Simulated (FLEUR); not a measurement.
# GaGe: 5 runs along one coordinate

System: GaGe (F-43m, 2 atoms in the cell).
Method: Kohn-Sham DFT of a periodic cell, PBE, all-electron, no spin polarisation (FLEUR MaX-R8.1 (later development tree)).

The 5 runs differ only in the geometry, by an even scaling of the cell at fixed fractional positions. The structure derives from a Materials Project entry.

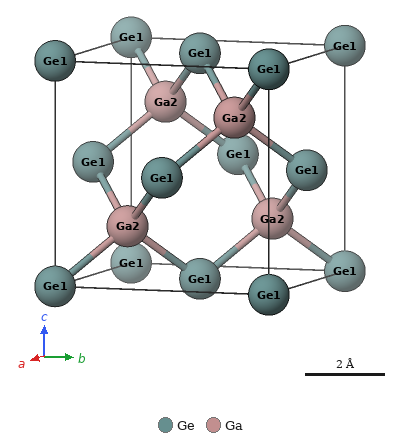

Figure 1. The structure of run 3 (ball-and-stick view of the cell 4 times as large as that of the calculation, set on its symmetry axes, seen slightly off an axis; atoms are numbered from 1 in the order of the input). An atom can appear more than once, as a periodic image.

### Input of run 3
```
<?xml version="1.0" encoding="UTF-8" standalone="no"?>
<fleurInput fleurInputVersion="0.39">
   <comment>
      GaGe                                                                                                
   </comment>
   <calculationSetup>
      <cutoffs Kmax="4.6" Gmax="14.3" GmaxXC="14.3" numbands="0"/>
      <scfLoop itmax="60" minDistance="0.00001" maxIterBroyd="15" imix="Anderson" alpha="0.05" precondParam="0.0" spinf="2.0" sdNocoIR="T"/>
      <coreElectrons ctail="T" frcor="F" kcrel="0" coretail_lmax="0"/>
      <xcFunctional name="pbe" relativisticCorrections="F"/>
      <magnetism jspins="1"/>
      <soc l_soc="F" theta="0.0" phi="0.0" spav="F"/>
      <expertModes spex="0" secvar="F"/>
      <geometryOptimization l_f="F" forcealpha="1.0" forcemix="BFGS" epsdisp="0.00001" epsforce="0.00001"/>
      <ldaU l_linMix="F" mixParam="0.05" spinf="1.0"/>
   </calculationSetup>
   <cell>
      <bzIntegration valenceElectrons="43.0" mode="hist" fermiSmearingEnergy="0.00183747">
         <kPointListSelection listName="default-1"/>
         <!-- k-points included here -->
         <xi:include xmlns:xi="http://www.w3.org/2001/XInclude" href="kpts.xml"> </xi:include>
      </bzIntegration>
      <!-- symmetry operations included here -->
      <xi:include xmlns:xi="http://www.w3.org/2001/XInclude" href="sym.xml"> </xi:include>
      <bulkLattice scale="1.0000000000">
         <bravaisMatrix>
            <row-1>    0.0000000000000000     5.4761315118153622     5.4761315118153622</row-1>
            <row-2>    5.4761315118153622     0.0000000000000000     5.4761315118153622</row-2>
            <row-3>    5.4761315118153622     5.4761315118153622     0.0000000000000000</row-3>
         </bravaisMatrix>
      </bulkLattice>
   </cell>
   <atomSpecies>
      <species name="Germanium (Ge)" element="Ge" atomicNumber="32">
         <mtSphere radius="2.13" gridPoints="727" logIncrement="0.017"/>
         <atomicCutoffs lmax="9" lnonsphr="9"/>
         <electronConfig flipSpins="F">
            <coreConfig>(1s1/2) (2s1/2) (2p1/2) (2p3/2)</coreConfig>
            <valenceConfig>(3s1/2) (3p1/2) (3p3/2) (4s1/2) (3d3/2) (3d5/2) (4p1/2) (4p3/2)</valenceConfig>
            <stateOccupation state="(4p1/2)" spinUp="0.333333" spinDown="0.333333"/>
            <stateOccupation state="(4p3/2)" spinUp="0.666667" spinDown="0.666667"/>
         </electronConfig>
         <energyParameters s="4" p="4" d="3" f="4"/>
         <lo type="SCLO" l="0" n="3" eDeriv="0"/>
         <lo type="SCLO" l="1" n="3" eDeriv="0"/>
         <lo type="SCLO" l="1" n="3" eDeriv="1"/>
         <lo type="HELO" l="2" n="4" eDeriv="0"/>
         <lo type="HELO" l="2" n="4" eDeriv="1"/>
         <lo type="SCLO" l="3" n="4" eDeriv="2"/>
      </species>
      <species name="Gallium (Ga)" element="Ga" atomicNumber="31">
         <mtSphere radius="2.13" gridPoints="727" logIncrement="0.017"/>
         <atomicCutoffs lmax="9" lnonsphr="9"/>
         <electronConfig flipSpins="F">
            <coreConfig>(1s1/2) (2s1/2) (2p1/2) (2p3/2)</coreConfig>
            <valenceConfig>(3s1/2) (3p1/2) (3p3/2) (4s1/2) (3d3/2) (3d5/2) (4p1/2) (4p3/2)</valenceConfig>
            <stateOccupation state="(4p1/2)" spinUp="0.166667" spinDown="0.166667"/>
            <stateOccupation state="(4p3/2)" spinUp="0.333333" spinDown="0.333333"/>
         </electronConfig>
         <energyParameters s="4" p="4" d="3" f="4"/>
         <lo type="SCLO" l="0" n="3" eDeriv="0"/>
         <lo type="SCLO" l="1" n="3" eDeriv="0"/>
         <lo type="SCLO" l="1" n="3" eDeriv="1"/>
         <lo type="HELO" l="2" n="4" eDeriv="0"/>
         <lo type="HELO" l="2" n="4" eDeriv="1"/>
         <lo type="SCLO" l="3" n="4" eDeriv="2"/>
      </species>
   </atomSpecies>
   <atomGroups>
      <atomGroup species="Germanium (Ge)">
         <relPos label="                   1">.0000000000 .0000000000 .0000000000</relPos>
         <force calculate="T" relaxXYZ="TTT"/>
      </atomGroup>
      <atomGroup species="Gallium (Ga)">
         <relPos label="                   2">1.000/4.000 1.000/4.000 1.000/4.000</relPos>
         <force calculate="T" relaxXYZ="TTT"/>
      </atomGroup>
   </atomGroups>
   <output dos="F" band="F" slice="F">
      <checks vchk="F" cdinf="F"/>
      <bandDOS minEnergy="-.5*Htr" maxEnergy="0.5*Htr" sigma="0.015" storeEVData="T"/>
      <vacuumDOS vacdos="F" integ="F" star="F" nstars="0" locx1="0.0" locy1="0.0" locx2="0.0" locy2="0.0" nstm="0" tworkf="0.0"/>
      <unfoldingBand unfoldBand="F" supercellX="1" supercellY="1" supercellZ="1"/>
      <plotting iplot="0" polar="F">
         <plot TwoD="T" vec1="  1.0  0.0  0.0" vec2="  0.0  1.0  0.0" vec3="  0.0  0.0  1.0" zero="  0.0  0.0  0.0" file="plot"/>
      </plotting>
      <chargeDensitySlicing numkpt="0" minEigenval="0.0" maxEigenval="0.0" nnne="0" pallst="F"/>
      <specialOutput eonly="F"/>
      <moessbauerParams electricFieldGradient="T" isomerShift="T" coreHyperfine="T" valenceHyperfine="T"/>
      <magneticCircularDichroism mcd="F" energyLo="-10.0" energyUp="0.0"/>
   </output>
  <!-- We include the file relax.xml here to enable relaxations (see documentation) -->
  <xi:include xmlns:xi="http://www.w3.org/2001/XInclude" href="relax.xml"> <xi:fallback/> </xi:include>
</fleurInput>
```

Command:
```bash
inpgen -f crystal.txt -profile fastHighL; fleur_MPI
```

Run 4 has the same physical settings and fractional positions; its lattice vectors (Å) are:
```
   0.000000    2.935978    2.935978
   2.935978    0.000000    2.935978
   2.935978    2.935978    0.000000
```

### Results, with one run withheld

```csv
run,volume per atom (Å³),"free energy per atom, from the lowest run given (meV)"
1,22.875,17.27
2,23.361,7.84
3,24.335,0.00
4,25.308,?
5,25.795,9.95
```

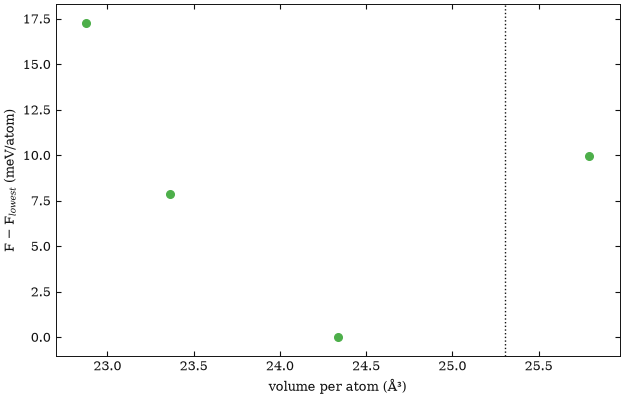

Figure 2. Free energy per atom of the runs given; the dotted line marks run 4.

Estimate the energy of run 4 from the others.

A quadratic polynomial in V^(−2/3) (the Birch–Murnaghan form), fitted to the 4 runs given, misses them by at most 0.08 meV per atom. With x = V^(−2/3) − 0.12002 Å⁻², it reads F = 0.92248 + 1588.2 x + 5.916e+05 x² (meV per atom). At run 4 it gives 4.07 meV per atom, and the run itself gives 4.18. The fit has its minimum at 24.459 Å³ per atom, where V d²F/dV² gives 48.5 GPa: the bulk modulus at this level, since symmetry fixes the shape and the positions.

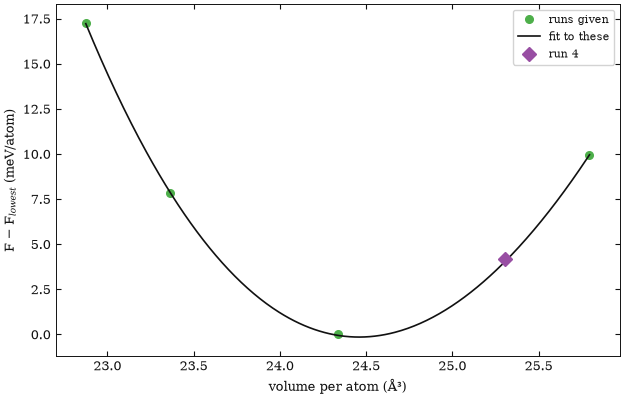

Figure 3. The fit and the withheld run.

### Output (run 4)
```
Welcome to FLEUR        (www.flapw.de)
      MaX-Release 8.1          (www.max-centre.eu)

 ========== k-point set info ==========
 Selected k-point list: default-1
 k-point list type: mesh
 8 x 8 x 8
 Number of k points: 29

 ------------Calculation Setup---------------------------
 Number of MPI-tasks      :            1
 Number of PE/node        :            1
 Number of OMP-threads    :            1
 Most efficient MPI parallelization for:
           1          29
 Additional eigenvalue parallelization possible
 Number of basis functions:          652
 Approximate size of matrices (H+S) per k-point:         0.013 GB
 --------------------------------------------------------

 Iteration:     1   Distance:       4.86763135 me/bohr^3

 Iteration:     2   Distance:       4.46355213 me/bohr^3

 Iteration:     3   Distance:       2.43794187 me/bohr^3

 Iteration:     4   Distance:       0.59942266 me/bohr^3

 Iteration:     5   Distance:       0.50052025 me/bohr^3

 Iteration:     6   Distance:       0.12232810 me/bohr^3

 Iteration:     7   Distance:       0.04730550 me/bohr^3

 Iteration:     8   Distance:       0.02993057 me/bohr^3

 Iteration:     9   Distance:       0.00401213 me/bohr^3

 Iteration:    10   Distance:       0.00296678 me/bohr^3

 Iteration:    11   Distance:       0.00045021 me/bohr^3

 Iteration:    12   Distance:       0.00007615 me/bohr^3

 Iteration:    13   Distance:       0.00006843 me/bohr^3

 Iteration:    14   Distance:       0.00001113 me/bohr^3

 Iteration:    15   Distance:       0.00000231 me/bohr^3

 ********************************************************************
 Run finished successfully
 Stop message:
   all done
 ********************************************************************
```

Time and hardware: 5 timed runs behind this (PBE equation of state; inputs of 2 atoms) took 1.9 to 2.4 min of wall time each (median 2.2 min), on one thread of AMD EPYC 7R43 (Zen 3). The hosts were shared with other jobs.
